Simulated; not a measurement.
# Y_B (+1) in a 54-atom cell of BP (F-43m), part 2 of 2

Wanted: the geometry of Y_B at charge +1 in BP (F-43m), and the states that it brings. We take a cell of 54 host atoms with 1 B taken out and 1 Y put in.

Plane-wave PAW DFT, r2SCAN; relaxation and single points of a defect supercell at fixed charge in a uniform background.

So far: The starting structure; Relaxing the atoms, r2SCAN.

### Step 2. Relaxing the atoms, r2SCAN (continued)

Level of this step: plane-wave PAW DFT, r2SCAN; relaxation of all atoms of a defect supercell at fixed charge in a uniform background; PAW set soft_1.

Step by step:

```
step  energy less that of the first step (eV)  largest force component (eV/Å)
   1                                   0.0000                         11.0690
   2                                  -9.8341                          6.2482
   3                                 -14.3799                          2.3640
   4                                 -15.4179                          1.2951
   5                                 -15.9453                          0.8411
   6                                 -16.1662                          0.5153
   7                                 -16.2120                          0.4004
   8                                 -16.2672                          0.1682
   9                                 -16.2712                          0.1060
  10                                 -16.2695                          0.1366
  11                                 -16.2742                          0.0154
```

Relaxation step 10 was tried and not accepted.

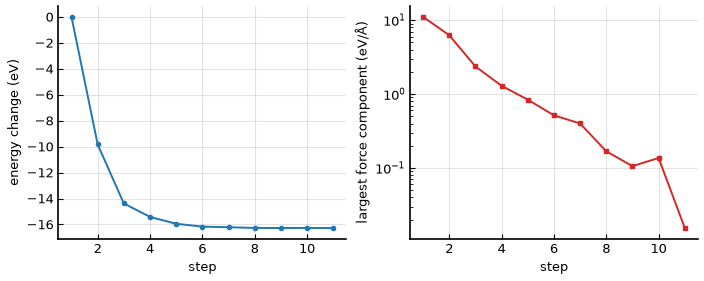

Energy and largest force along the relaxation.

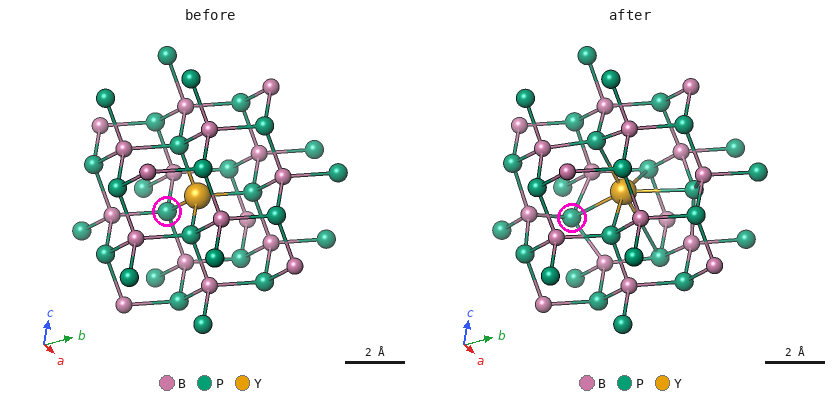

Before and after: the atoms that start within 5 Å of the centre. P22, which moves most, is ringed if it is among them.

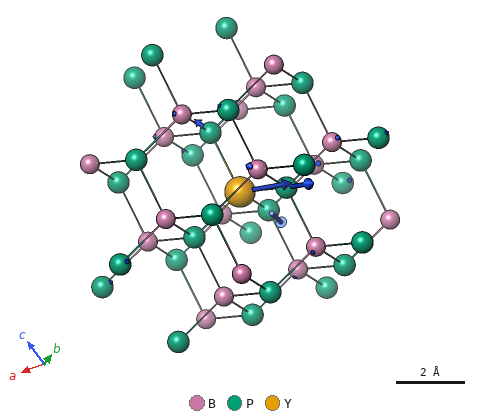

Displacements in the relaxation from the typed sites near the centre, exaggerated, the mean shift taken out; the longest in the cell stands for 0.82 Å.

The atoms that moved most (Å, from the sites as typed, ahead of the random displacement, the mean shift of all atoms taken out):

```
atom      dx      dy      dz  length
 P22  -0.527  -0.367  -0.509   0.819
 Y47   0.174  -0.731  -0.222   0.784
 P28   0.470  -0.318   0.491   0.751
 P24   0.079   0.195  -0.079   0.225
 B53   0.054   0.132   0.053   0.152
 B41  -0.033   0.138  -0.040   0.148
 B29  -0.026  -0.047  -0.081   0.097
 B35   0.072  -0.036   0.027   0.085
```

The largest force component ends at 0.0154 eV/Å, within the tolerance of 0.02 eV/Å. The energy fell by 16.27 eV, counted from the randomly displaced start.

Neighbours of Y47 at the end:

```
atom  distance (Å)
 P22         2.445
 P28         2.445
 P24         2.512
 B29         2.660
 P40         2.662
 B35         2.688
 B45         2.933
 P10         2.964
 B51         2.964
 B25         3.009
```

### Step 3. Single point

This run also reports how far each state near the gap is spread, and the spin density at the nuclei.

The input, qp1_M1.point/input.yaml:

```yaml
crystal:
  checkpoint: "../qp1_M1.relax.run"
  host: checkpoint
total_charge: 1
basis:
  ecutwfc: 500
  xc_grid: 2
hamiltonian:
  xc: r2scan
  pseudopotentials: { kind: paw, paw: { folder: soft_1 } }
kpoints:
  mp_grid: { grid: [2, 2, 2], shift: [0.5, 0.5, 0.5] }
magnetization:
  spin_polarized: true
  initial_magnetization: 1
  spin_locking: { lock_magnetization: hard }
scf:
  occupations: { method: fixed }
  max_iter: 100
output:
  forces: true
  eigenvalues: true
  charged_corrections:
    epsilon: 9.31
    static_epsilon: 9.42
    defect_position: [0.666667, 0.333333, 0.666667]
  eigenstates: { localisation: true }
  populations: true
  efg: {}
checkpoint:
  read: "../qp1_M1.relax.run"
  write: "../qp1_M1.point.run"
  compress: false
  write_wavefunctions: false
  write_every: 100000
```

On the command line:

```bash
dft run input.yaml --threads 4 --pin off --max-ram 7536MiB --backend cpu --events-out ev --progress --plain --runs-dir out
```

Numbers of over 12 decimals in the logs are rounded to 6 here.

The log of the run:

```text
[...]
crystal.checkpoint: the structure is that of <dir>, a `relax` run, at its step 11: its result, under r2scan at a charge of 1 e; 54 atoms read, 0 with a starting moment; crystal.structure_sha256 for this input is
Y: output.efg is read without spin–orbit coupling, which moves field gradients at and beside such atoms by some per cent and up to a factor of two; PAW files take it under magnetization.noncollinear and magnetization.spin_orbit
[...]
Crystal: 54 atoms, lattice volume = 630.129 Å³
Basis set: ecut = 500 eV, 16049 PW (Γ), exchange–correlation on 144×144×144 points (8 copies of the dense FFT grid, shifted against one another)
Bands: 166, of which v1, the nominal top of the filled ones, is band 112 counted from 1 (111 counted from 0)
Symmetry: 1 space group operations
[...]
k-points: 4 of 8 (time reversal used)
[...]
Stability of the state it starts from, as read at its close in the collinear treatment: not read, because the mixer in use, unlike msr1, does not test its closes by its own steps (another_mixer); its run was given moments
Starting moments: Σ|m| = 1 μB on 54 of 54 sites; this step starts from the density that it was given
[...]
SCF iter   1: F=—  HF=-28458.252140 eV  |F-HF|=—  |Δ(HF+E_count)|=         —  Δρ=2.42e-7 (↑2.42e-7 ↓2.40e-7)  dr2=1.11e-9  dr2_τ=1.17e-11  dr2_m=8.98e-13  M=1.000 μB ∫|m|=1.160 μB  β_m=1.20  ethr=1.57e-12  ⟨swp⟩=3.4  Hψ=3104  notcnv=0
[...]
SCF iter   2: F=-28458.252140 eV  HF=-28458.252140 eV  |F-HF|=2.87e-10  |Δ(HF+E_count)|=  2.80e-10  Δρ=1.82e-7 (↑1.82e-7 ↓1.82e-7)  dr2=6.52e-10  dr2_τ=6.35e-12  dr2_m=2.38e-14  M=1.000 μB ∫|m|=1.160 μB  ethr=1.00e-12  ⟨swp⟩=1.0  Hψ=1360  notcnv=0
SCF 1 converged in 2 iterations: F = -28458.252140 eV  dr2 = 6.52e-10
[...]
this state was not tested for a lower state beside it, because the mixer in use, unlike msr1, does not test its closes by its own steps (another_mixer; see scf.mixing.algorithm and scf.lower_state_search)
SCF converged after 2 iterations
Magnetization: 1.0000 μB (112.0000 up, 111.0000 down)
Absolute magnetization: 1.1640 μB (∫|ρ↑−ρ↓|, with the PAW one-centre terms)
[...]
Per-site moments (μB) at R_I (Å): [(0.000336244, 0.807668), (0.000411607, 0.798488), (0.00142786, 0.808500), [... 51 left out ...]
Free energy (F): -28458.252140 eV
[...]
Internal energy: -28458.252140 eV  (E = F + TS)
E sigma→0 (E₀):  -28458.252140 eV
Fermi energy:    10.036921 (↑ 10.036921, ↓ 9.694956) eV
[...]
--- Forces (eV/Å), atoms counted from 1 ---
  atom   1  B      0.00140174    -0.00002193     0.00160205
  atom   2  P     -0.00009795     0.00500366     0.00040686
  [... 2 atoms left out ...]
  atom   5  B      0.00342367    -0.00140561     0.00270411
  [... 5 atoms left out ...]
  atom  11  B      0.00245304    -0.00310233    -0.00020390
  [... 10 atoms left out ...]
  atom  22  P      0.00152996    -0.01418530    -0.00219847
  [... 1 atom left out ...]
  atom  24  P      0.00331895     0.01211126    -0.00247155
  atom  25  B      0.00257704    -0.00395315    -0.00032638
  [... 2 atoms left out ...]
  atom  28  P      0.01098687     0.01535473     0.01041180
  [... 11 atoms left out ...]
  atom  40  P      0.00243033     0.00328305    -0.00091975
  [... 4 atoms left out ...]
  atom  45  B     -0.00475739    -0.00260495    -0.00228588
  [... 1 atom left out ...]
  atom  47  Y     -0.00085921     0.00556110     0.00397517
  [... 3 atoms left out ...]
  atom  51  B     -0.00958272     0.00512933    -0.00291363
  [... 3 atoms left out ...]
  max |Σ_I F_I| component: 5.78e-3 eV/Å
--- PAW observables at the nuclei: V_zz in 10²¹ V/m², potentials from the cell's mean, atoms counted from 1 ---
  [... 8 lines on atoms farther from the defect left out ...]
  atom   5  B  V_zz =    +0.142466   η = 0.5243   by run symmetry: allowed
            electrostatic potential = -326.646978 V   contact ρ = 485.104930 e/Å³   contact ρ_s (e/Å³): all electrons +0.056441, valence +0.061659
  [... 10 lines on atoms farther from the defect left out ...]
  atom  11  B  V_zz =    -0.132920   η = 0.8039   by run symmetry: allowed
[...]
atom  22  P  V_zz =    -5.969633   η = 0.3917   by run symmetry: allowed
[...]
atom  24  P  V_zz =    -7.517259   η = 0.2993   by run symmetry: allowed
[...]
atom  25  B  V_zz =    +0.239830   η = 0.7666   by run symmetry: allowed
[...]
atom  28  P  V_zz =    -5.375490   η = 0.5292   by run symmetry: allowed
[...]
atom  40  P  V_zz =    -6.491826   η = 0.0450   by run symmetry: allowed
[...]
atom  45  B  V_zz =    +0.423327   η = 0.6297   by run symmetry: allowed
[...]
atom  47  Y  V_zz =    +4.871996   η = 0.8281   by run symmetry: allowed
[...]
atom  51  B  V_zz =    +0.400763   η = 0.7481   by run symmetry: allowed
[...]
--- Charged-cell corrections in eV (Makov–Payne, q = +1.000 e, ε = 9.310 of the electrons, 9.420 with the ions) ---
[...]
E_corr1          = +0.260537  (monopole, q²α_M/2εL)
  F Makov-Payne    = n/a  (the rows are of the electrons' constant alone; dft place-levels tells what screens the charge)
[...]
--- Band table (eV; the first three rows and the last of 8) ---
[...]
[... further k-points left out ...]
--- Löwdin populations: 54 sites ---
  site symbol       q [e]    m [muB]
     0      B      3.6256     0.0006
     1      P      4.2529     0.0003
  [... 2 atoms left out ...]
     4      B      3.6355     0.0224
  [... 5 atoms left out ...]
    10      B      3.6383     0.0216
  [... 10 atoms left out ...]
    21      P      4.4542     0.2141
  [... 1 atom left out ...]
    23      P      4.5576     0.0108
    24      B      3.6371     0.0042
  [... 2 atoms left out ...]
    27      P      4.4574     0.2354
  [... 11 atoms left out ...]
    39      P      4.6031     0.0025
  [... 4 atoms left out ...]
    44      B      3.6384     0.0036
  [... 1 atom left out ...]
    46      Y     10.4258     0.0372
  [... 3 atoms left out ...]
    50      B      3.6366     0.0004
  [... 3 atoms left out ...]
  spilling = 0.008518 (of n_electrons = 223.000000)
```

It took 62 s on 4 threads of Arm Neoverse V1, shared host; peak memory 3 GiB; 4 min of CPU time.

From eigenstates.tsv, first k-point; energies on the run's zero. The participation number counts the atoms that a state is spread over, of 54; bands count from 0.

```
spin  band  energy (eV)  occupation  participation  largest share on  share
down   105        8.365        1.00           44.1               P22   0.05
down   106        8.474        1.00           48.5               P42   0.03
down   107        8.798        1.00           35.2               P40   0.08
down   108        8.978        1.00           39.0               P28   0.08
down   109        9.478        1.00           30.9               P22   0.10
down   110        9.695        1.00           21.9               P24   0.13
down   111       10.146        0.00           18.6               P28   0.14
down   112       11.311        0.00           31.3               Y47   0.12
down   113       11.415        0.00           35.3               Y47   0.09
down   114       11.498        0.00           46.7               P22   0.04
down   115       11.684        0.00           35.3               Y47   0.11
  up   106        8.427        1.00           48.5               P42   0.03
  up   107        8.755        1.00           35.1               P40   0.09
  up   108        8.890        1.00           39.5               P24   0.06
  up   109        9.309        1.00           27.2               P22   0.13
  up   110        9.630        1.00           27.9               Y47   0.09
  up   111        9.771        1.00           27.5               P28   0.10
  up   112       11.265        0.00           31.8               Y47   0.11
  up   113       11.367        0.00           32.0               Y47   0.11
  up   114       11.474        0.00           46.3               P22   0.05
  up   115       11.639        0.00           30.7               Y47   0.13
  up   116       11.752        0.00           47.0               Y47   0.05
```

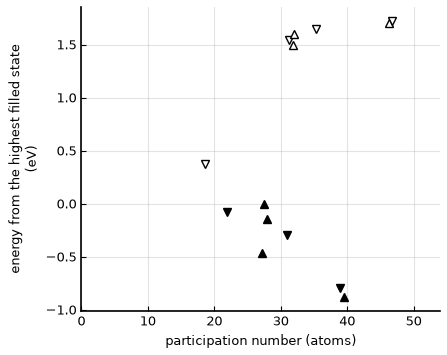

States next to the filling edge at the first k-point: energy against spread. Filled marks are occupied, open marks empty; triangles up and down are the spins.

Under r2SCAN at the first k-point of a 2×2×2 shifted mesh, the highest filled state is spin up, spread over 28 of 54 atoms, and the lowest empty one, 0.37 eV above it, is spin down, spread over 19 of 54 atoms.

Löwdin populations of the atoms near the centre, and their excess over far atoms of the same element, which can also hold differences between inequivalent host sites (the log counts sites from 0):

```
atom  distance from the centre (Å)  electrons  excess
 Y47                          0.78     10.426       -
 P40                          1.98      4.603   0.344
 P24                          2.17      4.558   0.298
 P28                          2.70      4.457   0.198
 P22                          2.78      4.454   0.195
 B11                          3.17      3.638   0.012
  B5                          3.18      3.636   0.009
 B25                          3.19      3.637   0.011
```

The largest moments in the atoms' spheres: P28 0.07, P22 0.07, B53 0.05, B41 0.05, Y47 0.02, P34 0.02 μB.

Contact couplings A = (2/3) μ0 ge μB gN μN ρs / (2S h), for each element's most abundant magnetic isotope:

```
atom  isotope  distance from the centre (Å)  contact spin density (e/Å³)  A (MHz)
 P22      31P                          2.78                         1.61    431.7
 P28      31P                          2.70                         1.43    383.1
 P20      31P                          4.92                        0.332     89.1
 P32      31P                          4.94                        0.294     78.8
  P4      31P                          4.87                        0.226     60.6
 P16      31P                          4.88                        0.218     58.6
 B41      11B                          3.26                        0.272     57.8
 B53      11B                          3.28                        0.251     53.3
 P26      31P                          3.71                       0.0963     25.8
 P10      31P                          3.74                       0.0775     20.8
```

From the caveats of place-levels on the r2SCAN run of this state at a 2×2×2 shifted mesh, each cut to its opening words:

- charge +1 (1 μB): it parts from the run at its places by a charge that spreads by about 2.8 Å along one vector (1.4 Å or more is wide), by its potential at epsilon 9.31, taken [...]
- charge +1 (1 μB): its alignment with the host at atomic sites is doubtful: the mean over the far sites moves by -0.0654 eV from their farther parts to their nearer, more than [...]
- charge +1 (1 μB): the far atoms show a dipole or second moment of the defect's charge, for which the correction takes or leaves out 0.342 eV: further moments aren't read, and [...]
- charge +1 (1 μB): flagged: stability check not made

### Step 4. Summary of results

* charge: +1
* total moment: 1.00 μB, locked in the input
* energy gained in the first finished relaxation of this state as set up: 16.27 eV, from the randomly displaced start
* largest displacement from the ideal sites: 0.82 Å
* neighbours of Y47: P 2.44, P 2.44, P 2.51, B 2.66, P 2.66, B 2.69 Å
* move of Y47 off its site: 0.78 Å
* highest filled state at the first k-point: spin up, spread over 28 of 54 atoms
* lowest empty state at the first k-point: 0.37 eV above it, spin down, spread over 19 of 54 atoms

In words: At charge +1 the cell relaxes by 16.27 eV from its start (a figure that depends in part on that start) in its first finished relaxation; after the last one (r2SCAN) atoms stand up to 0.82 Å from the ideal sites; at the first k-point the highest filled state is spread over 28 of 54 atoms and the lowest empty one lies 0.37 eV above it. place-levels (r2SCAN) holds charge +1 at 1 μB, and puts (+1/0) at 0.34 eV above the valence top, with a gap of 1.41 eV. The energy fell by 16.274 eV from the randomly displaced start; against the sites as typed, P22 ends farthest off, by 0.82 Å, once the mean shift is taken out. Y47 ends 0.78 Å from where it was put, so the defect's name tells the start alone. Against a neutral run at the same places, place-levels reads the difference in charge as wide (2.85 Å where it is widest against the cell, wide from 1.36 Å); the carrier so read can be that of either run. Under r2SCAN the spin or a carrier reads as spread out; as far as it is, those hyperfine couplings shrink as the cell grows and aren't those of a centre alone. Limits: r2SCAN makes the gap too small and tends to spread out bound carriers.

[Logs are printed without paths, hosts, clocks, repeated set-up lines and the standing remarks that a program may print on its own settings, such as how far it seeks lower states.]

[Hosts, paths, dates, database ids (printed as entryN), source tags and the programs' standing remarks are cut or masked in the printed files.]

[A defect's name tells the site on which it was built; relaxed atoms can leave that site.]

[For some hosts the program warned that the k-mesh of the response run may be too coarse for force constants and the static dielectric constant; such warnings are not shown here.]
